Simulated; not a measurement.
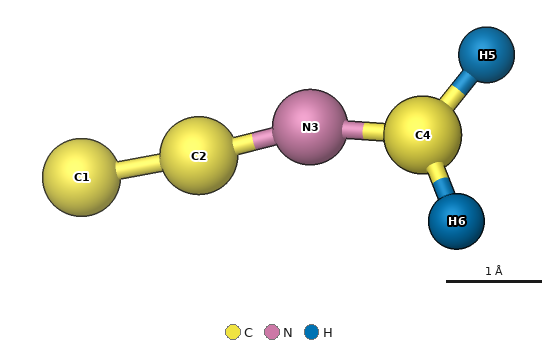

The input geometry (ball-and-stick view, seen at a tilt; atoms are numbered from 1 in the order of the input). Bond lengths as drawn: C–C 1.29 Å, C–H 1.09 Å and C–N 1.24 to 1.26 Å.

**C3H2N: single-point calculation**

C3H2N, multiplicity 2, SMILES [C]#CN=C, computed with UKS wB97M-V/def2-TZVPP.

The geometry is a minimum found at another level. The geometry comes from this level: PBE0-D4/def2-TZVP.

### Input file
```yaml
crystal:
  periodic: [false, false, false]
  atoms:
    - {symbol: C, position_ang: [0.422499, -2.541360, 0.766222]}
    - {symbol: C, position_ang: [0.272317, -1.326897, 0.348760]}
    - {symbol: N, position_ang: [0.193308, -0.179917, -0.107794]}
    - {symbol: C, position_ang: [-0.187220, 1.005776, -0.283198]}
    - {symbol: H, position_ang: [0.290609, 1.616772, -1.043799]}
    - {symbol: H, position_ang: [-0.991512, 1.425637, 0.319809]}
basis:
  gaussian: {orbitals: def2-TZVPP}
magnetization: {spin_polarized: true, initial_magnetization: 1}
hamiltonian: {xc: {name: wB97M-V}}
```

Command:
```bash
dft run in.yaml --threads 2 --pin off --events-out ev --progress --plain --max-ram 4352MiB
```

### What the program printed
```
Functional definition: wB97M-V
  name "wB97M-V"
  cite "Mardirossian & Head-Gordon, J. Chem. Phys. 144, 214110 (2016) doi:10.1063/1.4952647"
  cite "Becke, J. Chem. Phys. 107, 8554 (1997) doi:10.1063/1.475007"
  cite "Vydrov & Van Voorhis, J. Chem. Phys. 133, 244103 (2010) doi:10.1063/1.3521275"
  # Of w^i u^j: cxij and so on, Table III.
  parameter omega = 0.3/bohr
  parameter cx = 0.15
  parameter cx01 = 1.007
  parameter cx10 = 0.259
  parameter css00 = 0.443
  parameter css04 = -1.437
  parameter css10 = -4.535
  parameter css20 = -3.390
  parameter css43 = 4.278
  parameter cos00 = 1.000
  parameter cos10 = 1.358
  parameter cos20 = 2.924
  parameter cos21 = -8.812
  parameter cos60 = -1.390
  parameter cos61 = 9.142
  parameter b = 6.0
  parameter c = 0.01
  gx(w, u) = 1 - cx + cx01*u + cx10*w
  gss(w, u) = css00 + css04*u^4 + css10*w + css20*w^2 + css43*w^4*u^3
  gos(w, u) = cos00 + cos10*w + (cos20 + cos21*u)*w^2 + (cos60 + cos61*u)*w^6
  exchange = spin_sum(e_x_unif_sr(omega)*gx(b97_w, b97_u_x)) + cx*exact_x_sr(omega) + exact_x_lr(omega)
  correlation = spin_sum(e_c_pw_mod_same_spin*gss(b97_w, b97_u_same))
      + integral(e_c_pw_mod_opposite_spin*gos(b97_w_opposite, b97_u_opposite)) + vv10(b, c)
813 factors; their error is unknown
189 factors; integrals over basis functions are off by at most 1.0e-5 eV
mean field evaluation 1: about -4625.3153 eV, gradient 2.1e1 eV
mean field evaluation 2: about -4626.5852 eV, gradient 1.5e1 eV
mean field evaluation 4: about -4627.8068 eV, gradient 1.4e0 eV
mean field evaluation 8: about -4627.8374 eV, gradient 1.9e-1 eV
mean field evaluation 16: about -4627.8415 eV, gradient 4.4e-3 eV
mean field evaluation 32: about -4626.6944 eV, gradient 5.4e0 eV
mean field -4627.84145976 eV, -170.0700367824 hartree, gradient 6.8e-5 eV, S^2 0.780133; 4 other end points of the search recorded, 0 dependent functions left out
reference -4627.84149982 eV, -170.0700382548 hartree; 14, 13 occupied and 138, 139 virtual orbitals, 813 factors
Total energy: -4627.84149982 eV, -170.0700382548 hartree
```

### Results in brief

```tsv
quantity	value
outcome	converged
total energy	−4627.8415 eV
⟨S²⟩	0.780
SCF solution under orbital rotations	stable
hardware	2 threads of Arm Neoverse V2, 23 GiB of memory available, shared host
wall time	12 s (CPU time 24 s)
peak memory	0.42 GiB
```
